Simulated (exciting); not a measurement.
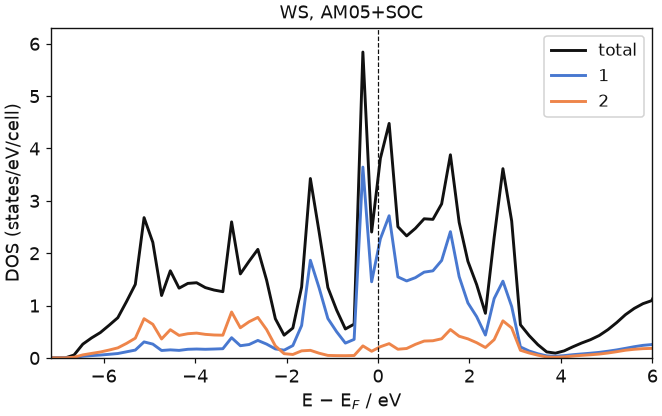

Density of states. Energies are counted from the Fermi level. The partial curves are projected inside the muffin-tin spheres; the rest of the total lies in parts that aren't drawn and between the spheres.

System: CsCl-type WS, space group Pm-3m, 2 atoms in the cell, volume scaled by a factor 1.08; cubic a = 3.534 Å.

exciting sodium; AM05, all-electron LAPW+lo, shipped species files, valence relativity iora*, spin-orbit coupling, no magnetisation, 8×8×8 k mesh in the self-consistent step, Gaussian smearing of 0.01 eV.

### Assign each number in the legend. The candidates: S, W.

1 is W; 2 is S.

### What is the density of states at the Fermi level?

It is a metal. The density of states is about 3.4 per eV and cell at the Fermi level (mean within 0.1 eV) and changes fast nearby: within 0.3 eV it runs from 2.4 to 5.3 per eV and cell.

The density of states comes from the program's own step for it, whose mesh and broadening can differ from those of the self-consistent step. The cell was built by a generator and needn't be a form met in nature. The cell was invented and not relaxed, so its bond lengths can be off.

Time and hardware: the exciting run behind this (2 atoms in its input) took 5.3 min of wall time on one thread of AMD EPYC 7R43 (Zen 3). Command: `OMP_NUM_THREADS=1 exciting_smp`. The host was shared, so the time is rough.
